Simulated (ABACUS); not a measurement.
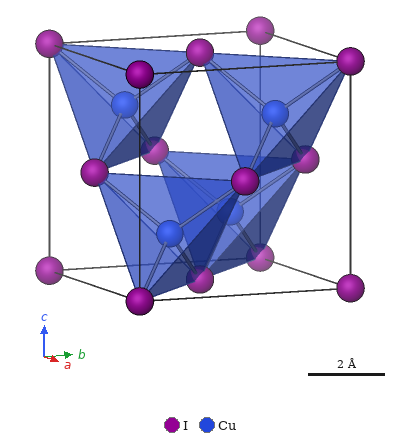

Fig. 1: The structure as given in the input (polyhedral view of the cell 4 times as large as that of the calculation, set on its symmetry axes, seen slightly off an axis; polyhedra are completed across the faces of the cell).

**Band-structure run, with input and output: CuI (part 1 of 2)**

System: CuI (F-43m, 2 atoms in the cell).
Method: Kohn-Sham DFT of a periodic cell, r2SCAN, SG15 ONCV 1.2 PBE, no spin polarisation (ABACUS 3.10.1).

The structure derives from an entry of the Crystallography Open Database. It belongs to a series of runs on one base structure; here: bands on the converged density.

## What the program printed
```
ABACUS v3.10.1

               Atomic-orbital Based Ab-initio Computation at UStc

 ------------------------------------------------------------------------------------

 READING GENERAL INFORMATION
                           global_out_dir = OUT.CuI/
                           global_in_card = INPUT
                               pseudo_dir = ./
                              orbital_dir =
                                    DSIZE = 4
                                    GSIZE = 1

 READING UNITCELL INFORMATION
                                    ntype = 2
                  lattice constant (Bohr) = 1.88973
              lattice constant (Angstrom) = 1

 READING ATOM TYPE 1
                               atom label = I
                      L=0, number of zeta = 1
                      L=1, number of zeta = 1
                      L=2, number of zeta = 1
             number of atom for this type = 1

 READING ATOM TYPE 2
                               atom label = Cu
                      L=0, number of zeta = 1
                      L=1, number of zeta = 1
                      L=2, number of zeta = 1
             number of atom for this type = 1

                        TOTAL ATOM NUMBER = 2
DIRECT COORDINATES
    atom                   x                   y                   z     mag                  vx                  vy                  vz
taud_I1            0.0000000000        0.0000000000        0.0000000000  0.0000        0.0000000000        0.0000000000        0.0000000000
taud_Cu1            0.2500000000        0.2500000000        0.2500000000  0.0000        0.0000000000        0.0000000000        0.0000000000

                          Volume (Bohr^3) = 376.01
                             Volume (A^3) = 55.7189

 Lattice vectors: (Cartesian coordinate: in unit of a_0)
              -3.0315                  +0             +3.0315
                   +0             +3.0315             +3.0315
              -3.0315             +3.0315                  +0
 Reciprocal vectors: (Cartesian coordinate: in unit of 2 pi/a_0)
            -0.164935           -0.164935           +0.164935
            +0.164935           +0.164935           +0.164935
            -0.164935           +0.164935           -0.164935
 The esolver type has been set to : ksdft_pw

                PAO radial cut off (Bohr) = 10

 Read in pseudopotential file is I_ONCV_PBE-1.2.upf
                     pseudopotential type = NC
          exchange-correlation functional = PBE
                 nonlocal core correction = 0
                        valence electrons = 17
                                     lmax = 2
                           number of zeta = 0
                     number of projectors = 6
                           L of projector = 0
                           L of projector = 0
                           L of projector = 1
                           L of projector = 1
                           L of projector = 2
                           L of projector = 2
 XC functional updated to : MGGA_X_R2SCAN+MGGA_C_R2SCAN
          exchange-correlation functional = MGGA_X_R2SCAN+MGGA_C_R2SCAN
                PAO radial cut off (Bohr) = 10

 Read in pseudopotential file is Cu_ONCV_PBE-1.2.upf
                     pseudopotential type = NC
          exchange-correlation functional = PBE
                 nonlocal core correction = 0
                        valence electrons = 19
                                     lmax = 2
                           number of zeta = 0
                     number of projectors = 6
                           L of projector = 0
                           L of projector = 0
                           L of projector = 1
                           L of projector = 1
                           L of projector = 2
                           L of projector = 2
 XC functional updated to : MGGA_X_R2SCAN+MGGA_C_R2SCAN
          exchange-correlation functional = MGGA_X_R2SCAN+MGGA_C_R2SCAN
     initial pseudo atomic orbital number = 0

 SETUP THE ELECTRONS NUMBER
             electron number of element I = 17
       total electron number of element I = 17
            electron number of element Cu = 19
      total electron number of element Cu = 19
            AUTOSET number of electrons:  = 36
                           occupied bands = 18
                                   NBANDS = 28
                                   NLOCAL = 18

%%%%%%%%%%%%%%%%%%%%%%%%%%%%%%%%%%%%%%%%%%%%%%%%%%%%%%%%%%%%%%%%%%%%%%%%%%%%%%%%%%%%%%%%%%%%%%%%%%%%%%%%%%
 Warning: the number of valence electrons in pseudopotential > 7 for I: [Kr] 4d10 5s2 5p5
 Warning: the number of valence electrons in pseudopotential > 11 for Cu: [Ar] 3d10 4s1
 Pseudopotentials with additional electrons can yield (more) accurate outcomes, but may be less efficient.
 If you're confident that your chosen pseudopotential is appropriate, you can safely ignore this warning.
%%%%%%%%%%%%%%%%%%%%%%%%%%%%%%%%%%%%%%%%%%%%%%%%%%%%%%%%%%%%%%%%%%%%%%%%%%%%%%%%%%%%%%%%%%%%%%%%%%%%%%%%%%

 SETUP THE PLANE WAVE BASIS
 energy cutoff for charge/potential (unit:Ry) = 424
            fft grid for charge/potential = [ 54, 54, 54 ]
                        fft grid division = [ 1, 1, 1 ]
        big fft grid for charge/potential = [ 54, 54, 54 ]
                                     nbxx = 157464
                                     nrxx = 157464

 SETUP PLANE WAVES FOR CHARGE/POTENTIAL
                    number of plane waves = 55369
                         number of sticks = 1915

 PARALLEL PW FOR CHARGE/POTENTIAL
     PROC   COLUMNS(POT)             PW
        1           1915          55369
 --------------- sum -------------------
        1           1915          55369
                            number of |g| = 472
                                  max |g| = 38.3025
                                  min |g| = 0

----------- Double Check Mixing Parameters Begin ------------
mixing_type: broyden
mixing_beta: 0.7
mixing_gg0: 1
mixing_gg0_min: 0.1
mixing_ndim: 8
----------- Double Check Mixing Parameters End ------------

 SETUP K-POINTS
                                    nspin = 1
                                   nkstot = 102
K-POINTS DIRECT COORDINATES
 KPOINTS    DIRECT_X    DIRECT_Y    DIRECT_Z  WEIGHT
       1  0.00000000  0.00000000  0.00000000  1.0000
       2  0.05000000  0.00000000  0.05000000  1.0000
       3  0.10000000  0.00000000  0.10000000  1.0000
       4  0.15000000  0.00000000  0.15000000  1.0000
       5  0.20000000  0.00000000  0.20000000  1.0000
       6  0.25000000  0.00000000  0.25000000  1.0000
       7  0.30000000  0.00000000  0.30000000  1.0000
       8  0.35000000  0.00000000  0.35000000  1.0000
       9  0.40000000  0.00000000  0.40000000  1.0000
      10  0.45000000  0.00000000  0.45000000  1.0000
      11  0.50000000  0.00000000  0.50000000  1.0000
      12  0.50000000  0.02500000  0.52500000  1.0000
      13  0.50000000  0.05000000  0.55000000  1.0000
      14  0.50000000  0.07500000  0.57500000  1.0000
      15  0.50000000  0.10000000  0.60000000  1.0000
      16  0.50000000  0.12500000  0.62500000  1.0000
      17  0.50000000  0.15000000  0.65000000  1.0000
      18  0.50000000  0.17500000  0.67500000  1.0000
      19  0.50000000  0.20000000  0.70000000  1.0000
      20  0.50000000  0.22500000  0.72500000  1.0000
      21  0.50000000  0.25000000  0.75000000  1.0000
      22  0.48750000  0.26250000  0.75000000  1.0000
      23  0.47500000  0.27500000  0.75000000  1.0000
      24  0.46250000  0.28750000  0.75000000  1.0000
      25  0.45000000  0.30000000  0.75000000  1.0000
      26  0.43750000  0.31250000  0.75000000  1.0000
      27  0.42500000  0.32500000  0.75000000  1.0000
      28  0.41250000  0.33750000  0.75000000  1.0000
      29  0.40000000  0.35000000  0.75000000  1.0000
      30  0.38750000  0.36250000  0.75000000  1.0000
[... 72 further k points ...]

           k-point number in this process = 26
       minimum distributed K point number = 25

[... K-POINTS CARTESIAN COORDINATES: 26 rows ...]

[... K-POINTS DIRECT COORDINATES: 26 rows ...]

 SETUP PLANE WAVES FOR WAVE FUNCTIONS
     energy cutoff for wavefunc (unit:Ry) = 106
              fft grid for wave functions = [ 54, 54, 54 ]
                    number of plane waves = 8291
                         number of sticks = 547

 PARALLEL PW FOR WAVE FUNCTIONS
     PROC   COLUMNS(POT)             PW
        1            547           8291
 --------------- sum -------------------
        1            547           8291

 SETUP NONLOCAL PSEUDOPOTENTIALS IN PLANE WAVE BASIS
 I non-local projectors:
 projector 1 L=0
 projector 2 L=0
 projector 3 L=1
 projector 4 L=1
 projector 5 L=2
 projector 6 L=2
 Cu non-local projectors:
 projector 1 L=0
 projector 2 L=0
 projector 3 L=1
 projector 4 L=1
 projector 5 L=2
 projector 6 L=2
      TOTAL NUMBER OF NONLOCAL PROJECTORS = 36

 Init Non-Local PseudoPotential table :
 Init Non-Local-Pseudopotential done.

                                     npwx = 6971

 -------------------------------------------
 NONSELF-CONSISTENT
 -------------------------------------------
                                 init_chg = file
 try to read charge from file
 Read in the charge density: OUT.CuI//CuI-CHARGE-DENSITY.restart
 try to read kinetic energy density from file
 Read in the kinetic energy density: OUT.CuI//CuI-TAU-DENSITY.restart

 PW ALGORITHM --------------- ION=   1  ELEC=   1--------------------------------

 k(1/102) Iter steps (avg)=13 threshold=1e-07

 k(2/102) Iter steps (avg)=13 threshold=1e-07

 k(3/102) Iter steps (avg)=13 threshold=1e-07
 k(4/102) Iter steps (avg)=13 threshold=1e-07

 k(5/102) Iter steps (avg)=13 threshold=1e-07

 k(6/102) Iter steps (avg)=13 threshold=1e-07
 k(7/102) Iter steps (avg)=15 threshold=1e-07
 k(8/102) Iter steps (avg)=19 threshold=1e-07
 k(9/102) Iter steps (avg)=25 threshold=1e-07
 k(10/102) Iter steps (avg)=16 threshold=1e-07
 k(11/102) Iter steps (avg)=15 threshold=1e-07
 k(12/102) Iter steps (avg)=15 threshold=1e-07
 k(13/102) Iter steps (avg)=16 threshold=1e-07
 k(14/102) Iter steps (avg)=18 threshold=1e-07
 k(15/102) Iter steps (avg)=21 threshold=1e-07
 k(16/102) Iter steps (avg)=17 threshold=1e-07
 k(17/102) Iter steps (avg)=18 threshold=1e-07
 k(18/102) Iter steps (avg)=19 threshold=1e-07
 k(19/102) Iter steps (avg)=20 threshold=1e-07
 k(20/102) Iter steps (avg)=18 threshold=1e-07
 k(21/102) Iter steps (avg)=20 threshold=1e-07
 k(22/102) Iter steps (avg)=18 threshold=1e-07
 k(23/102) Iter steps (avg)=17 threshold=1e-07
 k(24/102) Iter steps (avg)=16 threshold=1e-07
 k(25/102) Iter steps (avg)=16 threshold=1e-07
 k(26/102) Iter steps (avg)=16 threshold=1e-07
[... levels at 26 k points of this process ...]

 Density error is 0.00000000000
                          Error Threshold = 1.00000000000e-07
----------------------------------------------------------
     Energy           Rydberg                 eV
----------------------------------------------------------
 E_KohnSham     -563.2679417703      -7663.6535088079
 E_KS(sigma->0) -563.2679417697      -7663.6535088007
 E_Harris       -563.2679417703      -7663.6535088079
 E_band         -63.2693982554       -860.8243253041
 E_one_elec     -418.9792154674      -5700.5046739264
 E_Hartree      215.1952806515       2927.8819995691
 E_xc           -54.1609767506       -736.8978930536
 E_Ewald        -305.3230302027      -4154.1329413825
 E_entropy(-TS) -0.0000000011        -0.0000000145
 E_descf        0.0000000000         0.0000000000
 E_exx          0.0000000000         0.0000000000
 E_Fermi        0.7042398342         9.5816745038
----------------------------------------------------------
```

The ABACUS run behind this: 2 atoms in its input, one SCF iteration. Launch command: `OMP_NUM_THREADS=1 mpirun -np 4 abacus > log`.
